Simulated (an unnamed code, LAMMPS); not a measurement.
# Ionic liquid ethylammonium Br- with Li salt at 300 K (174 atoms): cost and accuracy of settings

Aim: see how far forces, energy, pressure and gap of ionic liquid ethylammonium Br- with Li salt at 300 K (174 atoms) move when the settings change, and what each change costs. A setting counts as converged where the r.m.s. difference of forces stays under 1 % of the r.m.s. force.

Method: Kohn-Sham DFT, PBE+D4, PAW (set soft_2), plane waves, in the unnamed code.

### 1. Starting point

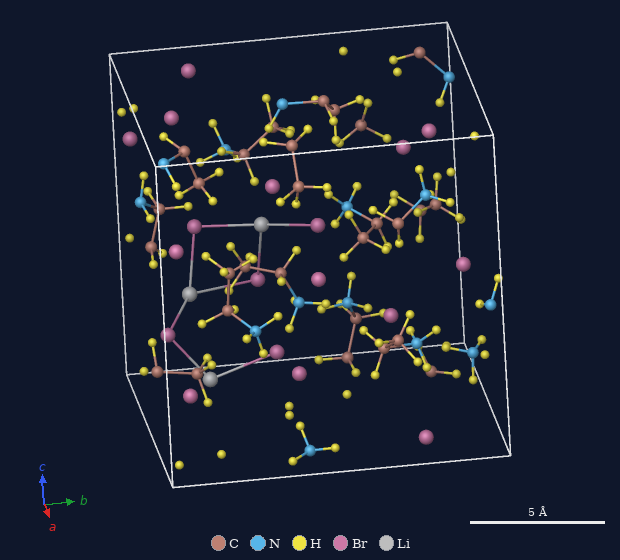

Start, viewed slightly off an axis; carbon pink, nitrogen blue, hydrogen yellow, bromine pink, lithium light grey. Bonds to atoms that aren't drawn are left out. Some periodic images of atoms are drawn too.

The cell holds 174 atoms: 28 C, 14 N, 112 H, 17 Br and 3 Li. Cell: a = 12.737 Å, b = 12.737 Å, c = 12.737 Å, α = 90.0°, β = 90.0°, γ = 90.0°. 14 ethylammonium, 17 Br-, 3 Li+ placed at random, at 1.63 g/cm³; overlaps pushed apart, then 10 ps at 700 K with Joung-Cheatham ions (J. Phys. Chem. B 112, 9020 (2008)); MMFF94 bonds, angles, torsions, charges and radii (Halgren, J. Comput. Chem. 17, 490 (1996)) in harmonic and 12-6 forms; charges of ions scaled by 0.8. Snapshot after 30 ps at 300 K and fixed volume.

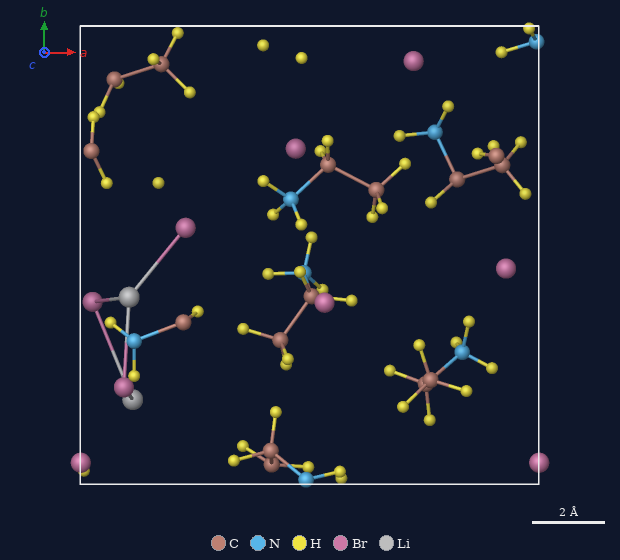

A slice 6 Å thick through the middle of the cell. Bonds to atoms that aren't drawn are left out.

What the set-up can't give: The network of contacts between molecules at the start is that of the classical potential that made the cell, and needn't be the one that DFT or experiment would give. The density was typed from a rule of thumb and may lie off the real one at this temperature. Only the Γ point is sampled, in a cell whose shortest periodic width is 13 Å.

### 2. How the cell was made

A classical potential supplies the starting structure, since it reaches far longer times than DFT.

This step: classical MD, Joung-Cheatham ions (J. Phys. Chem. B 112, 9020 (2008)); MMFF94 bonds, angles, torsions, charges and radii (Halgren, J. Comput. Chem. 17, 490 (1996)) in harmonic and 12-6 forms; charges of ions scaled by 0.8 (LAMMPS 22 Jul 2025 - Update 4).

Contents of in.lmp:

```
# ionic liquid ethylammonium Br- with Li salt
units real
atom_style full
boundary p p p
bond_style harmonic
angle_style harmonic
dihedral_style opls
improper_style harmonic
special_bonds lj 0 0 0.5 coul 0 0 0.75
read_data data.lmp
neigh_modify delay 0 every 1 check yes one 4000
comm_modify cutoff 12.0
timestep 0.5
thermo_style custom step time temp pe press density
thermo_modify norm yes
# push overlapping molecules apart
pair_style soft 2.6
pair_coeff * * 0.0
variable a equal ramp(1,60)
fix ad all adapt 1 pair soft a * * v_a
velocity all create 700 705608 mom yes dist gaussian
fix lim all nve/limit 0.03
fix lan all langevin 700 700 50 705609 zero yes
thermo 1000
run 3000 post no
unfix ad
pair_style lj/cut/coul/long 9.0
pair_modify mix arithmetic tail yes
pair_coeff 1 1 0.0678 3.3680   # C
pair_coeff 2 2 0.0721 3.3270   # N
pair_coeff 3 3 0.0216 2.5400   # H
pair_coeff 4 4 0.0100 1.2000   # H
pair_coeff 5 5 0.0270 4.9017   # Br
pair_coeff 6 6 0.3367 1.4094   # Li
# [... 18 lines left out ...]
compute msd all msd com yes
thermo 7500
fix md all nvt temp 300 300 100
run 30000 post no
print "== T300: mean square displacement over the hold $(c_msd[4]:%.2f) A^2"
unfix md
uncompute msd
write_dump all custom T300.dump id type xs ys zs modify sort id
```

On the command line:

```console
$ lmp -in in.lmp -log none -nocite
```

Numbers of over 12 decimals in the logs are rounded to 6 here.

The program printed:

```text
LAMMPS (22 Jul 2025 - Update 4)
Reading data file ...
  orthogonal box = (0 0 0) to (12.73676 12.73676 12.73676)
  174 atoms
  orthogonal box = (0 0 0) to (12.73676 12.73676 12.73676)
  140 bonds
  252 angles
  252 dihedrals
   Step          Time           Temp          PotEng         Press         Density
         0   0              700           -0.12694688     7600.0652      1.6270009
      1000   500            595.31051      1.6068187      24820.018      1.6270009
      2000   1000           604.61764      1.3411802      16567.958      1.6270009
      3000   1500           541.44325      1.4197392      17161.483      1.6270009
[... 29 lines left out ...]
Loop for 10000 steps with 174 atoms
   Step          Time           Temp          PotEng         Press         Density
[... 4 lines left out ...]
Loop for 5000 steps with 174 atoms
   Step          Time           Temp          PotEng         Press         Density
[... 2 lines left out ...]
     30000   29000          326.24424     -8.7937581      542.68672      1.6270009
     37500   36500          280.51115     -8.8001231      6090.2666      1.6270009
     45000   44000          328.48689     -8.8386904      9144.7054      1.6270009
     47000   46000          304.31649     -8.7248415      4984.1367      1.6270009
Loop for 30000 steps with 174 atoms
== T300: mean square displacement over the hold 2.84 A^2
```

The input also reads data.lmp (atoms, bonds and types; not printed here).

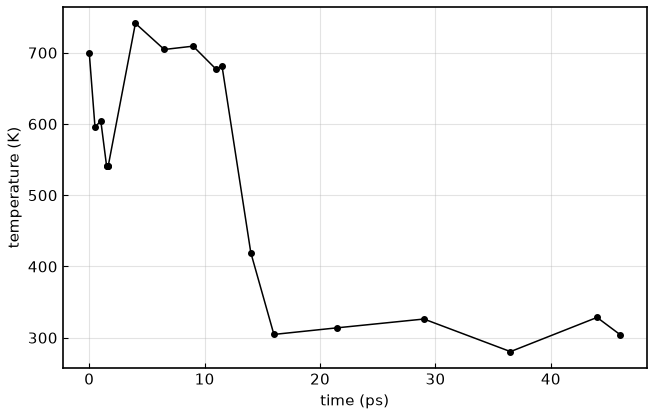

Temperature against time.

### 3. Plane-wave single point

The first run fixes the reference, at a cutoff of 420 eV.

Contents of input.yaml:

```yaml
crystal:
  lattice:
    - [12.73676, 0.0, 0.0]
    - [0.0, 12.73676, 0.0]
    - [0.0, 0.0, 12.73676]
  atoms:
    - { symbol: C, position: [0.41745, 0.04328, 0.54073] }
    - { symbol: C, position: [0.4154, 0.07336, 0.65529] }
    - { symbol: "N", position: [0.4924, 0.01014, 0.70999] }
    - { symbol: H, position: [0.49719, 0.03769, 0.51507] }
    - { symbol: H, position: [0.35465, 0.08345, 0.49546] }
    - { symbol: H, position: [0.39882, 0.95779, 0.53583] }
    - { symbol: H, position: [0.33481, 0.05161, 0.68488] }
    - { symbol: H, position: [0.42643, 0.15766, 0.65974] }
    - { symbol: H, position: [0.48267, 0.93022, 0.70967] }
    - { symbol: H, position: [0.5662, 0.02772, 0.68337] }
    - { symbol: H, position: [0.49019, 0.02432, 0.7908] }
    - { symbol: C, position: [0.87385, 0.43336, 0.85129] }
    - { symbol: C, position: [0.81988, 0.42636, 0.96086] }
    - { symbol: "N", position: [0.90432, 0.42189, 0.03994] }
    - { symbol: H, position: [0.82466, 0.42874, 0.78013] }
    - { symbol: H, position: [0.93409, 0.36974, 0.83076] }
    - { symbol: H, position: [0.9083, 0.5128, 0.85301] }
    - { symbol: H, position: [0.77942, 0.3478, 0.96538] }
    - { symbol: H, position: [0.76347, 0.48256, 0.98706] }
    - { symbol: H, position: [0.95848, 0.3627, 0.03165] }
    - { symbol: H, position: [0.93905, 0.49205, 0.05373] }
    - { symbol: H, position: [0.87107, 0.40028, 0.10714] }
    - { symbol: C, position: [0.16558, 0.63414, 0.0491] }
    - { symbol: C, position: [0.13051, 0.66892, 0.15534] }
    - { symbol: "N", position: [0.20998, 0.63794, 0.23521] }
    - { symbol: H, position: [0.24683, 0.6466, 0.02931] }
    - { symbol: H, position: [0.12316, 0.67509, 0.9858] }
    - { symbol: H, position: [0.15489, 0.55042, 0.04632] }
    - { symbol: H, position: [0.0524, 0.63481, 0.17665] }
    - { symbol: H, position: [0.12617, 0.75149, 0.16204] }
    - { symbol: H, position: [0.23342, 0.55678, 0.23141] }
    - { symbol: H, position: [0.2769, 0.68856, 0.23712] }
    [... 136 atom lines left out ...]
    - { symbol: Br, position: [0.46992, 0.73238, 0.2776] }
    - { symbol: Br, position: [0.42332, 0.12255, 0.93762] }
    - { symbol: Br, position: [0.70583, 0.42547, 0.20962] }
    - { symbol: Li, position: [0.11424, 0.18479, 0.27304] }
    - { symbol: Li, position: [0.10657, 0.40837, 0.46567] }
    - { symbol: Li, position: [0.28913, 0.21186, 0.06611] }
kpoints:
  mp_grid: { grid: [1, 1, 1] }
hamiltonian:
  xc: pbe
  dispersion: d4
scf:
  occupations: { method: fixed }
output:
  forces: true
  stress: true
  populations: true
  dos:
    method: { smearing: { sigma: 0.08 } }
    de: 0.1
    projected: { site_lists: { Br: [Br], C: [C], H: [H], Li: [Li], "N": ["N"] } }
  eigenvalues: true
  write_density: true
  write_potential: true
  volumetric_format: npy
```

On the command line:

```console
$ dft run input.yaml --threads 8 --pin off --max-ram 15872MiB --backend cpu --events-out ev --progress --plain --runs-dir out
```

The program printed:

```text
Engine: dft, x86_64-unknown-linux-gnu
Pseudopotentials: kind: paw
Pseudopotential: C, paw, valence charge 4, recommended cutoff 420 eV (normal), C.paw
Pseudopotential: N, paw, valence charge 5, recommended cutoff 420 eV (normal), N.paw
Pseudopotential: H, paw, valence charge 1, recommended cutoff 420 eV (normal), H.paw
Pseudopotential: Br, paw, valence charge 7, recommended cutoff 420 eV (normal), Br.paw
Pseudopotential: Li, paw, valence charge 3, recommended cutoff 420 eV (normal), Li.paw
[... 5 lines on functional and potentials left out ...]
Crystal: 174 atoms, lattice volume = 2066.222 Å³
Basis set: ecut = 420 eV, 40339 PW (Γ), exchange–correlation on 180×180×180 points (8 copies of the dense FFT grid, shifted against one another)
Bands: 385, of which v1, the nominal top of the filled ones, is band 211 counted from 1 (210 counted from 0)
Symmetry: 1 space group operations
Space group: P1 (ITA 1), of the structure as read, at distance tolerance 1.3e-4 Å
k-points: 1
[... 11 lines on functional and potentials left out ...]
Initial density: superposition of atomic densities (neutral atoms: chi_scale 0, normalization atom), corrected by the library's trained network
Initial wavefunctions: pseudopotential atomic-orbital guess
Functional: x = pbe(κ = 0.804, μ = 0.219515), c = pbe(β = 0.066725)
SCF iter   1: F=—  HF=-62171.353988 eV  |F-HF|=—  |Δ(HF+E_count)|=         —  Δρ=3.26e-3  dr2=4.40e-1  ethr=1.77e-3  ⟨swp⟩=5.0  Hψ=1406  notcnv=0  defer=170
preconditioner: auto → Resta (q_TF=auto, 2.094 Å⁻¹)  ε∞=2.3  [insulator: Δε(μ)=3.830 eV  Ē_g=14.200 eV  n_scr=340 (ndim 8)  ℏωp=16.1 eV  f_vac=0.121  ε∞_Penn≈2.3]
SCF iter   2: F=—  HF=-62171.236318 eV  |F-HF|=—  |Δ(HF+E_count)|=   1.18e-1  Δρ=1.59e-3  dr2=7.56e-2  ethr=1.04e-4  ⟨swp⟩=2.0  Hψ=594  notcnv=0  defer=172
SCF iter   3: F=—  HF=-62171.220489 eV  |F-HF|=—  |Δ(HF+E_count)|=   1.58e-2  Δρ=5.77e-4  dr2=1.19e-2  ethr=1.79e-5  ⟨swp⟩=3.0  Hψ=419  notcnv=0  defer=172
SCF iter   4: F=—  HF=-62171.219739 eV  |F-HF|=—  |Δ(HF+E_count)|=   7.49e-4  Δρ=2.05e-4  dr2=1.04e-3  ethr=2.83e-6  ⟨swp⟩=2.0  Hψ=430  notcnv=0  defer=172
SCF iter   5: F=—  HF=-62171.219978 eV  |F-HF|=—  |Δ(HF+E_count)|=   2.39e-4  Δρ=6.52e-5  dr2=9.89e-5  ethr=2.46e-7  ⟨swp⟩=2.0  Hψ=424  notcnv=0  defer=172
SCF iter   6: F=—  HF=-62171.220031 eV  |F-HF|=—  |Δ(HF+E_count)|=   5.22e-5  Δρ=2.53e-5  dr2=1.19e-5  ethr=2.34e-8  ⟨swp⟩=2.0  Hψ=594  notcnv=0  defer=171
SCF iter   7: F=—  HF=-62171.220034 eV  |F-HF|=—  |Δ(HF+E_count)|=   3.82e-6  Δρ=7.95e-6  dr2=1.21e-6  ethr=2.81e-9  ⟨swp⟩=3.0  Hψ=429  notcnv=0  defer=171
SCF iter   8: F=—  HF=-62171.220036 eV  |F-HF|=—  |Δ(HF+E_count)|=   1.10e-6  Δρ=2.33e-6  dr2=1.28e-7  ethr=2.86e-10  ⟨swp⟩=3.0  Hψ=429  notcnv=0  defer=171
SCF iter   9: F=-62171.220036 eV  HF=-62171.220036 eV  |F-HF|=9.33e-9  |Δ(HF+E_count)|=   8.84e-8  Δρ=6.87e-7  dr2=1.11e-8  ethr=2.37e-11  ⟨swp⟩=24.0  Hψ=4118  notcnv=0
WARN: dispersion: an atom stands within reach of a switch of its C6 between two reference coordination numbers of its element: through that C6 alone, e_disp changes by 0.025 eV or more while the distances to its neighbours run over a stretch of 0.05 Å that contains this geometry (sites counted from 0 in the run's list of atoms or, [...]
SCF 1 converged in 9 iterations: F = -62171.220036 eV  dr2 = 1.11e-8
  greatest PAW one-centre occupation: 1.000 electrons in one spin orbital (limit 2), on the Li atom at site 173 (counted from 0), in its partial waves of l = 0
SCF converged after 9 iterations
Free energy (F): -62171.220036 eV
Harris-Foulkes:  -62171.220036 eV  (|F-HF|=9.33e-9)
Internal energy: -62171.220036 eV  (E = F + TS)
E sigma→0 (E₀):  -62171.220036 eV
Fermi energy:    0.017769 eV
--- Per-component energies (eV) ---
  E_band       = -3255.312708
  E_kinetic    = 8300.099592
  E_local      = -21955.613087  (includes V_loc(G=0)·N_el)
  E_nonlocal   = 2684.329032
  E_hartree    = 7165.034602
  E_xc         = -7717.247187
  E_vxc        = -5826.723512  (∫ρ·V_xc dr)
  E_paw        = -42895.725986  (= ΣΔE_a)
  E_vpaw       = -787.327889  (= ΣTr[D̂ρ^β])
  E_aug_tail   = -0.146792  (compensation charges beyond the density's cutoff)
  E_ewald      = -7743.225615
  E_disp       = -8.724594  (pairwise vdW)
  E_smearing   = -0.000000  (= −TS)
  E_closure    = 0.000000  (closes the sum)
  Σ components = -62171.220036   (vs F -62171.220036, Δ=0.00e0)
--- Forces (eV/Å), atoms counted from 1 ---
  atom   1  C     -1.20631183    -1.79574487     0.21117270
  atom   2  C     -2.47463847    -0.62570819    -1.17914914
  atom   3  N      1.05334782     0.66572750     1.54580445
  atom   4  H      0.89782282     0.98534221    -1.05307957
  atom   5  H      0.97449929     0.08807825    -0.06326846
  atom   6  H     -0.36798495     0.34486464     0.08655830
  atom   7  H      0.91322597     0.39159970     0.09456186
  atom   8  H      0.47848219     0.25703587     0.86855981
  atom   9  H     -0.58145708    -0.56365420    -0.52108695
  atom  10  H      0.30576905    -0.22686332     0.01768976
  atom  11  H      0.12318517     0.39242115     0.13701457
  atom  12  C     -0.01639732     0.36776532    -0.14356230
  atom  13  C      0.80759131    -3.17912356    -1.92339818
  atom  14  N     -0.07050366    -0.26088362    -0.22255797
[...]
atom 173  Li    -0.31152727     0.26978907    -0.28803664
  atom 174  Li     0.02929906     0.26489186    -0.28147528
  max |Σ_I F_I| component: 6.83e-5 eV/Å
--- Stress (GPa, compression-positive) ---
        0.297343      -0.243937       0.281594
       -0.243937       0.507723       0.070463
        0.281594       0.070463       0.621351
  P = ⅓ Tr σ = 0.4755 GPa (4.755 kbar)
--- Band table (eV) ---
  k-point 0: bands = ["-44.7667", "-44.6196", "-44.4613", "-20.6819", [... 369 levels ...], "10.2768", "10.3116", "10.3304", "10.4069", "10.4316", "10.4657", "10.4902", "10.5285", "10.5696", "10.5933", "10.6090", "10.6660"]
--- Löwdin populations: 174 sites ---
  site symbol       q [e]
     0      C      4.4708
     1      C      4.1542
     2      N      5.3216
[...]
173     Li      2.3678
  spilling = 0.011776 (of n_electrons = 422.000000)
```

Elapsed: 12 s, on 8 threads of AMD EPYC 9R14 (Zen 4), shared host; peak memory 2.7 GiB; 86 s of CPU time.

Reading the cycles: dr2 is the Hartree energy of the density residual (eV), the measure of convergence; HF is the Harris–Foulkes estimate of the energy, which meets the free energy F at convergence.

The program notes that the dispersion model switches parameters near this geometry.

Read from the output:

* free energy: -62171.2200 eV
* free energy per atom: -357.3059 eV/atom
* SCF cycles: 9
* pressure: 0.4755 GPa
* r.m.s. force component: 0.8294 eV/Å
* longest force: 4.981 eV/Å
* Fermi energy: 0.01777 eV
* gap (highest filled to lowest empty level): 3.646 eV
* spilling of the projection: 0.01178

The r.m.s. force component of 0.83 eV/Å and the pressure of 0.48 GPa set the scale for the differences below.

### 4. Functional RPBE+D4

This functional strengthens the gradient correction of exchange, which tends to weaken binding against PBE. Besides, the parameters of the dispersion term change with the functional.

This step: Kohn-Sham DFT, RPBE+D4, PAW (set soft_2), plane waves (unnamed code).

input.yaml, the sections that differ from step 3:

```yaml
hamiltonian:
  xc: rpbe
  dispersion: d4
output:
  forces: true
  stress: true
  populations: intrinsic
  dos:
    method: { smearing: { sigma: 0.1 } }
    de: 0.1
    projected: { site_lists: { Br: [Br], C: [C], H: [H], Li: [Li], "N": ["N"] } }
  eigenvalues: true
# crystal, kpoints, scf: as in step 3
```

The program printed:

```text
[...]
Crystal: 174 atoms, lattice volume = 2066.222 Å³
Basis set: ecut = 420 eV, 40339 PW (Γ), exchange–correlation on 180×180×180 points (8 copies of the dense FFT grid, shifted against one another)
Bands: 385, of which v1, the nominal top of the filled ones, is band 211 counted from 1 (210 counted from 0)
Symmetry: 1 space group operations
[...]
k-points: 1
[...]
SCF iter   1: F=—  HF=-62362.272415 eV  |F-HF|=—  |Δ(HF+E_count)|=         —  Δρ=4.79e-3  dr2=6.87e-1  ethr=1.77e-3  ⟨swp⟩=5.0  Hψ=1406  notcnv=0  defer=170
[...]
SCF iter   8: F=—  HF=-62362.089913 eV  |F-HF|=—  |Δ(HF+E_count)|=   1.96e-6  Δρ=3.20e-6  dr2=2.13e-7  ethr=3.56e-10  ⟨swp⟩=3.0  Hψ=429  notcnv=0  defer=167
SCF iter   9: F=-62362.089913 eV  HF=-62362.089913 eV  |F-HF|=1.72e-8  |Δ(HF+E_count)|=   1.84e-7  Δρ=7.62e-7  dr2=1.35e-8  ethr=2.37e-11  ⟨swp⟩=20.0  Hψ=3218  notcnv=0
[...]
SCF 1 converged in 9 iterations: F = -62362.089913 eV  dr2 = 1.35e-8
[...]
SCF converged after 9 iterations
Free energy (F): -62362.089913 eV
[...]
Internal energy: -62362.089913 eV  (E = F + TS)
E sigma→0 (E₀):  -62362.089913 eV
Fermi energy:    0.175891 eV
[...]
Σ components = -62362.089913   (vs F -62362.089913, Δ=0.00e0)
--- Forces (eV/Å), atoms counted from 1 ---
  atom   1  C     -1.19888485    -1.89084233     0.04176151
  atom   2  C     -2.65959685    -0.45752306    -1.12568160
  atom   3  N      1.21850899     0.49136441     1.72409934
  atom   4  H      0.87172517     1.01476129    -1.05515891
[...]
atom 174  Li     0.05920519     0.29711497    -0.36534976
  max |Σ_I F_I| component: 1.17e-4 eV/Å
--- Stress (GPa, compression-positive) ---
        0.556630      -0.269024       0.331088
       -0.269025       0.716126       0.068519
        0.331087       0.068518       0.820467
  P = ⅓ Tr σ = 0.6977 GPa (6.977 kbar)
--- Band table (eV) ---
[...]
--- intrinsic populations: 174 sites ---
  site symbol       q [e]
     0      C      4.5284
     1      C      4.2104
     2      N      5.4049
[...]
173     Li      2.3611
  spilling = 0.000000 (of n_electrons = 422.000000)
```

It took 12 s on 8 threads; peak memory 2.7 GiB; 85 s of CPU time.

Forces differ from the reference by 76 meV/Å r.m.s., 9.2 % of their size; the pressure by +0.22 GPa and the gap by +0.17 eV. The program warns that the dispersion model switches parameters near this geometry, so part of the change in forces and pressure may be an artefact.

(Part 1 of 4 ends here.)

[Logs are printed without paths, hosts, clocks, repeated set-up lines and the standing remarks that a program may print on its own settings, such as how far it seeks lower states.]

[Hosts, paths, dates, database ids (printed as entryN), source tags and the programs' standing remarks are cut or masked in the printed files.]

[The MMFF94 radii named for the starting cell were scaled by 0.96; in molecules described by MMFF94, hydrogen bound to N, O or S took a small fixed 12-6 site in their place.]
